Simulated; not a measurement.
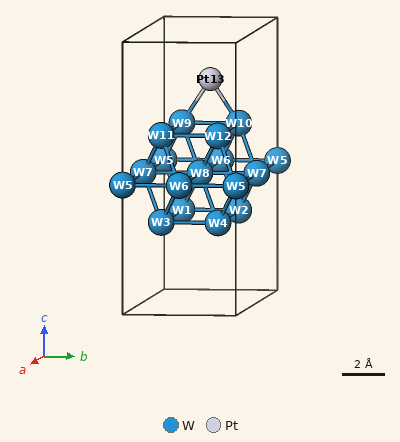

**Figure 1.** The structure as given in the input (ball-and-stick view of the cell of the calculation, with the vacuum cut short, seen slightly off an axis; atoms are numbered from 1 in the order of the input). An atom can appear more than once, as a periodic image. Near neighbours in the periodic cell (some may lie outside the picture): W has 6 W at 2.66 to 2.72 Å; W has 8 W at 2.66 to 2.72 Å; W has 1 Pt at 2.55 Å and 6 W at 2.66 to 2.72 Å; Pt has 2 W at 2.55 Å.

# Run report: PtW12, geometry relaxation (part 1 of 2)

The run: geometry relaxation of PtW12 (slab, 13 atoms in the cell). Method and program: DFT LDA, scalar-relativistic, plane waves, PAW, PAW set soft_1, no spin polarisation.

The structure derives from an entry of the Crystallography Open Database. The input holds or restrains some coordinates. Forces given for the steps count only the free coordinates. Figures and captions count atoms from 1; the log counts them from 0 in places.

**The input**
```yaml
crystal:
  lattice:
    - [5.4319816376, 0.0, 0.0]
    - [-1.8106605459, 5.1213214017, 0.0]
    - [0.0, 0.0, 19.7903917603]
  atoms:
    - { symbol: W, position: [0.25, 0.25, 0.2021182829] }
    - { symbol: W, position: [0.25, 0.75, 0.2021182829] }
    - { symbol: W, position: [0.75, 0.25, 0.2021182829] }
    - { symbol: W, position: [0.75, 0.75, 0.2021182829] }
    - { symbol: W, position: [0.0, 0.0, 0.3105119034] }
    - { symbol: W, position: [0.0, 0.5, 0.3105119034] }
    - { symbol: W, position: [0.5, 0.0, 0.3105119034] }
    - { symbol: W, position: [0.5, 0.5, 0.3105119034] }
    - { symbol: W, position: [0.25, 0.25, 0.4189099367] }
    - { symbol: W, position: [0.25, 0.75, 0.4189099367] }
    - { symbol: W, position: [0.75, 0.25, 0.4189099367] }
    - { symbol: W, position: [0.75, 0.75, 0.4189099367] }
    - { symbol: Pt, position: [0.25, 0.5, 0.5280538095] }
basis:
  ecutwfc: 420
kpoints:
  mp_grid: { grid: [5, 5, 1] }
hamiltonian:
  xc: lda
  pseudopotentials: { kind: paw, paw: { folder: soft_1 } }
scf:
  occupations: { method: gaussian, width: 0.1 }
output:
  forces: true
  eigenvalues: true
  write_density: true
  write_potential: true
  elf: true
  volumetric_format: npy
relax:
  adjacent_minimum: "off"
  f_tol: 0.025
  max_steps: 16
  constraints:
    - { sites: [0, 1, 2, 3, 4, 5, 6, 7, 8, 9, 10, 11] }
    - { sites: [12], fix: xy }
efield:
  axis: 3
  dipole_correction: true
  ramp_width: 0.04
```

Hardware: 4 threads of Arm Neoverse N1, 98 GiB of memory available, shared host.

Launched with:
```bash
dft run input.yaml --threads 4 --pin off --max-ram 12288MiB --backend cpu --events-out ev --progress --plain --runs-dir out
```

**Output**
```
Warning: [file] the record states the generating functional pbe (its physics header spells it `PBE`), which answers neither for hamiltonian.xc's functional nor for the lda family's — results may be inconsistent (PPs are generated against a specific XC)
Warning: [file] the record states the generating functional pbe (its physics header spells it `PBE`), which answers neither for hamiltonian.xc's functional nor for the lda family's — results may be inconsistent (PPs are generated against a specific XC)
Engine: dft, aarch64-unknown-linux-gnu
Pseudopotentials: kind: paw
Pseudopotential: W, paw, valence charge 14, recommended cutoff 420 eV (normal), [file]
Pseudopotential: Pt, paw, valence charge 18, recommended cutoff 420 eV (normal), [file]
Functional definition: SPW92
  exchange = slater_x
  correlation = pw_c
Crystal: 13 atoms, lattice volume = 550.547 Å³
Basis set: ecut = 420 eV, 10715 PW (Γ)
Bands: 112, of which v1, the nominal top of the filled ones, is band 93 counted from 1 (92 counted from 0)
Symmetry: 2 space group operations
Space group: P2 (ITA 3), of the structure as read, at distance tolerance 8.2e-5 Å
k-points: 13 of 25
Non-local potential: W, projectors of the file, l = 0: 3, l = 1: 2, l = 2: 2, l = 3: 1
Non-local potential: Pt, projectors of the file, l = 0: 3, l = 1: 2, l = 2: 2, l = 3: 1
PAW form: soft (Blöchl's): semilocal exchange-correlation on the pseudo side does not see the compensation charge
PAW frozen core: W, regenerated for the run's functional, and the local potential with it (the file was generated under x = pbe(κ = 0.804, μ = 0.2195149727645171), c = pbe(β = 0.06672455060314922))
PAW frozen core: Pt, regenerated for the run's functional, and the local potential with it (the file was generated under x = pbe(κ = 0.804, μ = 0.2195149727645171), c = pbe(β = 0.06672455060314922))
PAW one-centre angular grid: W, 590 points (default); XC on 64 Gauss nodes
PAW one-centre angular grid: Pt, 590 points (default); XC on 64 Gauss nodes
Initial density: superposition of atomic densities (neutral atoms: chi_scale 0, normalization atom)
Initial wavefunctions: pseudopotential atomic-orbital guess
Functional: x = slater, c = lda
SCF iter   1: F=—  HF=-133811.240459 eV  |F-HF|=—  |Δ(HF+E_count)|=         —  Δρ=7.95e-2  dr2=2.14e2  ethr=3.10e-3  p=-0.000 e·Å  D=-2.50e-8 V/Å  ΔV_dip=0.00 eV  dr2_dipole=4.17e1  V_vac-E_F(+/−)=7.17/7.17 eV  ⟨swp⟩=10.2  Hψ=7438  notcnv=0
efield: sawtooth ramp at fractional position 0.8451 (placed from the atoms, in the widest stretch of the axis that holds none; the zero of the levels goes with the place), width 0.0400; the density the first Hamiltonian is built on has a dipole p = -0.000 e·Å; the dipole correction subtracts the counter field D = -2.50e-8 V/Å, which shifts the + side's vacuum level by +0.00 eV against the − side's; the planar-averaged density in the ramp window peaks in size at 1.1e-6 e/Å³
preconditioner: auto → LDOS  [metal: Δε(μ)=0.039 eV  Ē_g=4.914 eV  σ=0.100 eV  W_gap=0.21  n_scr=102 (ndim 8)  ℏωp=14.3 eV  f_vac=0.531  D(μ)=11.78/eV (n_scr^D=66)  β→1.0]
SCF iter   2: F=—  HF=-133806.242916 eV  |F-HF|=—  |Δ(HF+E_count)|=    5.00e0  Δρ=4.55e-2  dr2=2.82e1  ethr=3.10e-3  p=0.307 e·Å  D=1.01e-1 V/Å  ΔV_dip=-2.00 eV  dr2_dipole=3.74e0  V_vac-E_F(+/−)=3.07/5.06 eV  ⟨swp⟩=4.3  Hψ=3711  notcnv=0  defer=122
SCF iter   3: F=—  HF=-133801.864824 eV  |F-HF|=—  |Δ(HF+E_count)|=    4.38e0  Δρ=2.01e-2  dr2=6.21e0  ethr=3.10e-3  p=0.119 e·Å  D=3.91e-2 V/Å  ΔV_dip=-0.77 eV  dr2_dipole=1.49e0  V_vac-E_F(+/−)=4.85/5.62 eV  ⟨swp⟩=4.1  Hψ=3711  notcnv=0  defer=130
SCF iter   4: F=—  HF=-133801.136981 eV  |F-HF|=—  |Δ(HF+E_count)|=   7.28e-1  Δρ=7.24e-3  dr2=9.85e-1  ethr=3.10e-3  p=0.138 e·Å  D=4.53e-2 V/Å  ΔV_dip=-0.90 eV  dr2_dipole=4.26e-1  V_vac-E_F(+/−)=4.65/5.55 eV  ⟨swp⟩=2.1  Hψ=2483  notcnv=0  defer=130
SCF iter   5: F=—  HF=-133801.061812 eV  |F-HF|=—  |Δ(HF+E_count)|=   7.52e-2  Δρ=3.07e-3  dr2=1.67e-1  ethr=5.30e-4  p=0.097 e·Å  D=3.18e-2 V/Å  ΔV_dip=-0.63 eV  dr2_dipole=4.62e-2  V_vac-E_F(+/−)=4.77/5.40 eV  ⟨swp⟩=2.3  Hψ=2274  notcnv=0  defer=121
SCF iter   6: F=—  HF=-133801.042447 eV  |F-HF|=—  |Δ(HF+E_count)|=   1.94e-2  Δρ=8.78e-4  dr2=1.79e-2  ethr=8.96e-5  p=0.080 e·Å  D=2.65e-2 V/Å  ΔV_dip=-0.52 eV  dr2_dipole=6.55e-4  V_vac-E_F(+/−)=4.75/5.27 eV  ⟨swp⟩=2.2  Hψ=1900  notcnv=0  defer=121
SCF iter   7: F=—  HF=-133801.040204 eV  |F-HF|=—  |Δ(HF+E_count)|=   2.24e-3  Δρ=5.36e-4  dr2=5.94e-3  ethr=9.61e-6  p=0.077 e·Å  D=2.52e-2 V/Å  ΔV_dip=-0.50 eV  dr2_dipole=1.14e-3  V_vac-E_F(+/−)=4.72/5.22 eV  ⟨swp⟩=3.0  Hψ=2348  notcnv=0  defer=121
SCF iter   8: F=—  HF=-133801.040178 eV  |F-HF|=—  |Δ(HF+E_count)|=   2.56e-5  Δρ=1.04e-4  dr2=1.46e-4  ethr=3.19e-6  p=0.074 e·Å  D=2.43e-2 V/Å  ΔV_dip=-0.48 eV  dr2_dipole=1.26e-5  V_vac-E_F(+/−)=4.70/5.18 eV  ⟨swp⟩=2.0  Hψ=1939  notcnv=0  defer=121
SCF iter   9: F=—  HF=-133801.040171 eV  |F-HF|=—  |Δ(HF+E_count)|=   6.90e-6  Δρ=4.57e-5  dr2=2.71e-5  ethr=7.86e-8  p=0.073 e·Å  D=2.39e-2 V/Å  ΔV_dip=-0.47 eV  dr2_dipole=7.61e-6  V_vac-E_F(+/−)=4.70/5.17 eV  ⟨swp⟩=3.3  Hψ=2593  notcnv=0  defer=121
SCF iter  10: F=-133801.040171 eV  HF=-133801.040174 eV  |F-HF|=3.57e-6  |Δ(HF+E_count)|=   2.97e-6  Δρ=2.04e-5  dr2=5.39e-6  ethr=8.40e-9  p=0.072 e·Å  D=2.36e-2 V/Å  ΔV_dip=-0.47 eV  dr2_dipole=4.67e-7  V_vac-E_F(+/−)=4.70/5.17 eV  ⟨swp⟩=26.4  Hψ=15986  notcnv=0
SCF 1 converged in 10 iterations: F = -133801.040171 eV  dr2 = 5.39e-6
  Residual-converged pass: ⟨swp⟩=1.0  Hψ=1508  notcnv=0  max |occ|·‖R‖ = 7.0e-9 eV (tolerance 1.0e-8 eV)  dr2=5.39e-6  dr2_onsite=7.21e-8  max |Δocc| = 1.6e-10
  greatest PAW one-centre occupation: 1.000 electrons in one spin orbital (limit 2), on the Pt atom at site 12 (counted from 0), in its partial waves of l = 0
relax step   1: F+E_penalty+E_count = -133801.04017059 eV  Δ(F+E_penalty+E_count) = +0.000e0 eV  max|allowed force component| = 2.133e0 eV/Å  Δτ_max = 0.0000 Å  (10 SCF iters, dr2 threshold 1.56e-5 eV, accepted)
Initial density: handed on by an earlier stage of this run
Initial wavefunctions: those handed on with the density
iter 1 solved again at ethr=1.42e-3 eV; its pass at ethr=3.10e-3 eV (dr2=2.64e0 eV) is discarded
SCF iter   1: F=—  HF=-133801.329942 eV  |F-HF|=—  |Δ(HF+E_count)|=         —  Δρ=1.13e-2  dr2=2.51e0  ethr=1.42e-3  p=0.072 e·Å  D=2.36e-2 V/Å  ΔV_dip=-0.47 eV  dr2_dipole=7.46e-1  V_vac-E_F(+/−)=4.67/5.14 eV  ⟨swp⟩=1.2  Hψ=4411  notcnv=0  defer=119
efield: sawtooth ramp at fractional position 0.8451 (handed on by an earlier solve), width 0.0400; the density the first Hamiltonian is built on has a dipole p = 0.072 e·Å; the dipole correction subtracts the counter field D = 2.36e-2 V/Å, which shifts the + side's vacuum level by -0.47 eV against the − side's; the planar-averaged density in the ramp window peaks in size at 4.4e-6 e/Å³
preconditioner: auto → LDOS  [metal: Δε(μ)=0.020 eV  Ē_g=4.655 eV  σ=0.100 eV  W_gap=0.11  n_scr=102 (ndim 8)  ℏωp=14.3 eV  f_vac=0.543  D(μ)=12.33/eV (n_scr^D=76)  β→1.0]
SCF iter   2: F=—  HF=-133801.198843 eV  |F-HF|=—  |Δ(HF+E_count)|=   1.31e-1  Δρ=4.68e-3  dr2=1.81e-1  ethr=1.35e-3  p=0.097 e·Å  D=3.18e-2 V/Å  ΔV_dip=-0.63 eV  dr2_dipole=4.04e-4  V_vac-E_F(+/−)=4.54/5.17 eV  ⟨swp⟩=2.4  Hψ=1985  notcnv=0  defer=119
SCF iter   3: F=—  HF=-133801.179480 eV  |F-HF|=—  |Δ(HF+E_count)|=   1.94e-2  Δρ=2.79e-3  dr2=1.08e-1  ethr=9.74e-5  p=0.080 e·Å  D=2.62e-2 V/Å  ΔV_dip=-0.52 eV  dr2_dipole=1.89e-4  V_vac-E_F(+/−)=4.65/5.17 eV  ⟨swp⟩=3.0  Hψ=3389  notcnv=0  defer=121
SCF iter   4: F=—  HF=-133801.156936 eV  |F-HF|=—  |Δ(HF+E_count)|=   2.25e-2  Δρ=9.30e-4  dr2=9.64e-3  ethr=5.81e-5  p=0.086 e·Å  D=2.84e-2 V/Å  ΔV_dip=-0.56 eV  dr2_dipole=1.53e-4  V_vac-E_F(+/−)=4.61/5.17 eV  ⟨swp⟩=2.0  Hψ=2469  notcnv=0  defer=121
SCF iter   5: F=—  HF=-133801.155325 eV  |F-HF|=—  |Δ(HF+E_count)|=   1.61e-3  Δρ=2.65e-4  dr2=1.01e-3  ethr=5.18e-6  p=0.087 e·Å  D=2.85e-2 V/Å  ΔV_dip=-0.56 eV  dr2_dipole=2.03e-5  V_vac-E_F(+/−)=4.60/5.17 eV  ⟨swp⟩=2.6  Hψ=2407  notcnv=0  defer=121
SCF iter   6: F=-133801.155224 eV  HF=-133801.155232 eV  |F-HF|=8.42e-6  |Δ(HF+E_count)|=   9.25e-5  Δρ=3.52e-5  dr2=1.49e-5  ethr=5.38e-8  p=0.087 e·Å  D=2.86e-2 V/Å  ΔV_dip=-0.57 eV  dr2_dipole=1.03e-6  V_vac-E_F(+/−)=4.60/5.16 eV  ⟨swp⟩=23.3  Hψ=17045  notcnv=0
SCF 2 converged in 6 iterations: F = -133801.155224 eV  dr2 = 1.49e-5
relax step   2: F+E_penalty+E_count = -133801.15522376 eV  Δ(F+E_penalty+E_count) = -1.151e-1 eV  max|allowed force component| = 1.315e0 eV/Å  Δτ_max = 0.1950 Å  (6 SCF iters, dr2 threshold 1.00e-4 eV, accepted)
SCF iter   1: F=—  HF=-133801.206507 eV  |F-HF|=—  |Δ(HF+E_count)|=         —  Δρ=2.99e-3  dr2=1.54e-1  ethr=1.14e-3  p=0.087 e·Å  D=2.85e-2 V/Å  ΔV_dip=-0.57 eV  dr2_dipole=4.17e-2  V_vac-E_F(+/−)=4.61/5.17 eV  ⟨swp⟩=2.1  Hψ=1944  notcnv=0  defer=119
efield: sawtooth ramp at fractional position 0.8451 (handed on by an earlier solve), width 0.0400; the density the first Hamiltonian is built on has a dipole p = 0.087 e·Å; the dipole correction subtracts the counter field D = 2.85e-2 V/Å, which shifts the + side's vacuum level by -0.57 eV against the − side's; the planar-averaged density in the ramp window peaks in size at 4.7e-6 e/Å³
preconditioner: auto → LDOS  [metal: Δε(μ)=0.002 eV  Ē_g=4.664 eV  σ=0.100 eV  W_gap=0.01  n_scr=102 (ndim 8)  ℏωp=14.3 eV  f_vac=0.541  D(μ)=12.54/eV (n_scr^D=80)  β→1.0]
SCF iter   2: F=—  HF=-133801.196094 eV  |F-HF|=—  |Δ(HF+E_count)|=   1.04e-2  Δρ=1.48e-3  dr2=1.86e-2  ethr=8.28e-5  p=0.083 e·Å  D=2.72e-2 V/Å  ΔV_dip=-0.54 eV  dr2_dipole=2.14e-3  V_vac-E_F(+/−)=4.63/5.16 eV  ⟨swp⟩=2.0  Hψ=2169  notcnv=0  defer=120
SCF iter   3: F=—  HF=-133801.194384 eV  |F-HF|=—  |Δ(HF+E_count)|=   1.71e-3  Δρ=4.95e-4  dr2=2.41e-3  ethr=1.00e-5  p=0.083 e·Å  D=2.72e-2 V/Å  ΔV_dip=-0.54 eV  dr2_dipole=2.31e-6  V_vac-E_F(+/−)=4.63/5.16 eV  ⟨swp⟩=3.0  Hψ=2876  notcnv=0  defer=120
SCF iter   4: F=—  HF=-133801.193866 eV  |F-HF|=—  |Δ(HF+E_count)|=   5.19e-4  Δρ=7.94e-5  dr2=6.31e-5  ethr=1.30e-6  p=0.083 e·Å  D=2.72e-2 V/Å  ΔV_dip=-0.54 eV  dr2_dipole=1.47e-10  V_vac-E_F(+/−)=4.63/5.17 eV  ⟨swp⟩=3.0  Hψ=2728  notcnv=0  defer=120
SCF iter   5: F=-133801.193867 eV  HF=-133801.193864 eV  |F-HF|=3.66e-6  |Δ(HF+E_count)|=   1.86e-6  Δρ=2.34e-5  dr2=5.68e-6  ethr=3.39e-8  p=0.083 e·Å  D=2.74e-2 V/Å  ΔV_dip=-0.54 eV  dr2_dipole=7.64e-7  V_vac-E_F(+/−)=4.62/5.17 eV  ⟨swp⟩=22.5  Hψ=16946  notcnv=0
SCF 3 converged in 5 iterations: F = -133801.193867 eV  dr2 = 5.68e-6
relax step   3: F+E_penalty+E_count = -133801.19386736 eV  Δ(F+E_penalty+E_count) = -3.864e-2 eV  max|allowed force component| = 8.179e-2 eV/Å  Δτ_max = 0.0567 Å  (5 SCF iters, dr2 threshold 1.00e-4 eV, accepted)
SCF iter   1: F=—  HF=-133801.193856 eV  |F-HF|=—  |Δ(HF+E_count)|=         —  Δρ=2.26e-4  dr2=8.98e-4  ethr=4.36e-6  p=0.083 e·Å  D=2.74e-2 V/Å  ΔV_dip=-0.54 eV  dr2_dipole=2.30e-4  V_vac-E_F(+/−)=4.62/5.17 eV  ⟨swp⟩=1.8  Hψ=1966  notcnv=0
efield: sawtooth ramp at fractional position 0.8451 (handed on by an earlier solve), width 0.0400; the density the first Hamiltonian is built on has a dipole p = 0.083 e·Å; the dipole correction subtracts the counter field D = 2.74e-2 V/Å, which shifts the + side's vacuum level by -0.54 eV against the − side's; the planar-averaged density in the ramp window peaks in size at 4.9e-6 e/Å³
preconditioner: auto → LDOS  [metal: Δε(μ)=0.005 eV  Ē_g=4.649 eV  σ=0.100 eV  W_gap=0.03  n_scr=102 (ndim 8)  ℏωp=14.3 eV  f_vac=0.541  D(μ)=12.33/eV (n_scr^D=76)  β→1.0]
SCF iter   2: F=—  HF=-133801.193787 eV  |F-HF|=—  |Δ(HF+E_count)|=   6.86e-5  Δρ=1.14e-4  dr2=1.28e-4  ethr=4.83e-7  p=0.083 e·Å  D=2.72e-2 V/Å  ΔV_dip=-0.54 eV  dr2_dipole=1.61e-5  V_vac-E_F(+/−)=4.63/5.17 eV  ⟨swp⟩=2.0  Hψ=2169  notcnv=0
SCF iter   3: F=—  HF=-133801.193780 eV  |F-HF|=—  |Δ(HF+E_count)|=   6.73e-6  Δρ=4.23e-5  dr2=2.31e-5  ethr=6.87e-8  p=0.083 e·Å  D=2.73e-2 V/Å  ΔV_dip=-0.54 eV  dr2_dipole=1.32e-8  V_vac-E_F(+/−)=4.62/5.17 eV  ⟨swp⟩=3.0  Hψ=2757  notcnv=0
SCF iter   4: F=—  HF=-133801.194037 eV  |F-HF|=—  |Δ(HF+E_count)|=   2.57e-4  Δρ=6.75e-6  dr2=3.91e-7  ethr=1.24e-8  p=0.083 e·Å  D=2.73e-2 V/Å  ΔV_dip=-0.54 eV  dr2_dipole=2.63e-8  V_vac-E_F(+/−)=4.63/5.17 eV  ⟨swp⟩=2.7  Hψ=2603  notcnv=0
SCF iter   5: F=-133801.194037 eV  HF=-133801.194037 eV  |F-HF|=8.14e-8  |Δ(HF+E_count)|=   3.89e-7  Δρ=2.20e-6  dr2=5.23e-8  ethr=5.38e-11  p=0.083 e·Å  D=2.73e-2 V/Å  ΔV_dip=-0.54 eV  dr2_dipole=1.00e-8  V_vac-E_F(+/−)=4.63/5.17 eV  ⟨swp⟩=17.2  Hψ=12367  notcnv=0
SCF 4 converged in 5 iterations: F = -133801.194037 eV  dr2 = 5.23e-8
relax step   4: F+E_penalty+E_count = -133801.19403741 eV  Δ(F+E_penalty+E_count) = -1.701e-4 eV  max|allowed force component| = 5.351e-4 eV/Å  Δτ_max = 0.0041 Å  (5 SCF iters, accepted)
```

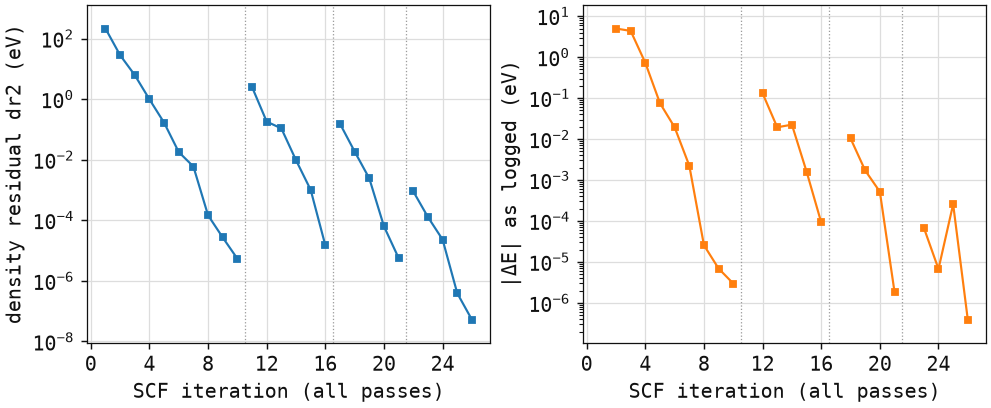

**Figure 2.** Convergence of the self-consistent field: density residual dr2 and size of the energy change against the SCF iteration. The dotted lines part the SCF passes of the relaxation: geometry steps, rejected trials and re-solves on a re-selected basis. The passes take 10, 6, 5 and 5 iterations.

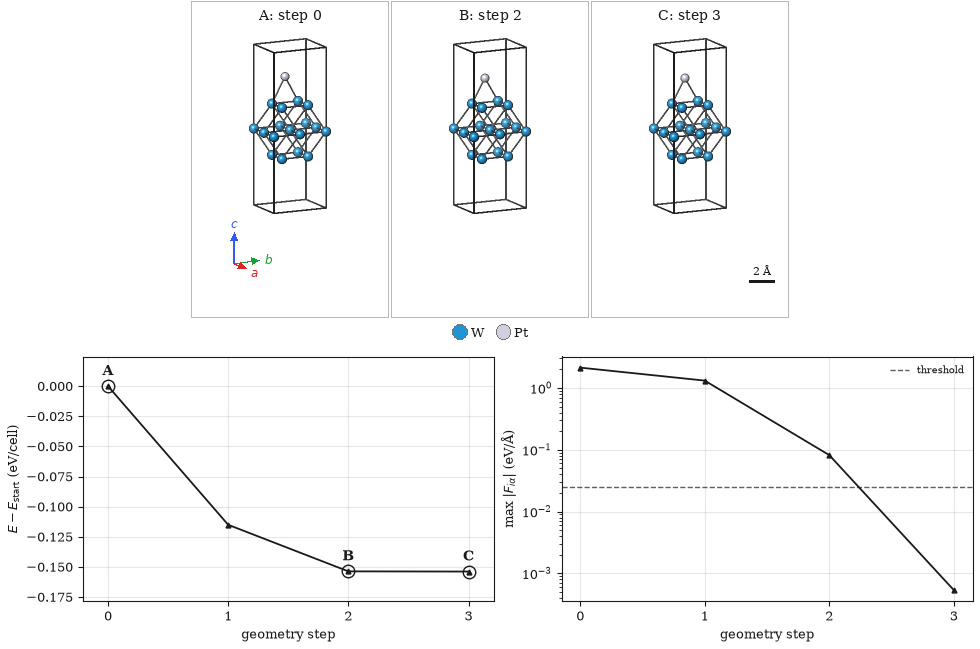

**Figure 3.** Frames of the restrained relaxation (ball-and-stick view of the cell of the calculation, with the vacuum cut short, seen slightly off an axis) above the curves, on which the letters mark them (the first geometry is step 0 here and step 1 in the log).

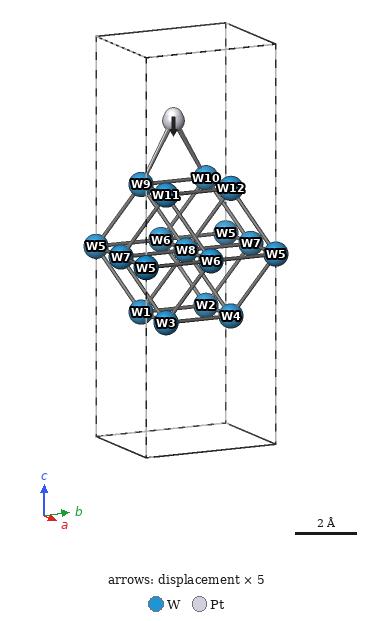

**Figure 4.** Start (faint) and end (solid) with the displacements as black arrows, magnified 5 times (ball-and-stick view of the cell of the calculation, with the vacuum cut short, seen slightly off an axis). Pt13 moves most: 0.13 Å. W stays in place. The lattice vectors keep their values. Among the contacts that change: W10–Pt13 2.551 → 2.439 Å. Among the angles that change: W9–Pt13–W10 64.3° → 67.7°. After 3 geometry steps the energy has fallen by 0.154 eV per cell of the calculation. Largest force component: 2.1 eV/Å at the start, 0.00053 eV/Å at the end. (Atoms are counted from 1 in the order of the input.)

Time and hardware: the LDA relaxation behind this (13 atoms in its input) took 3.2 min of wall time on 4 threads of Arm Neoverse N1. The machine was shared, so the time is rough. The program was a development build.
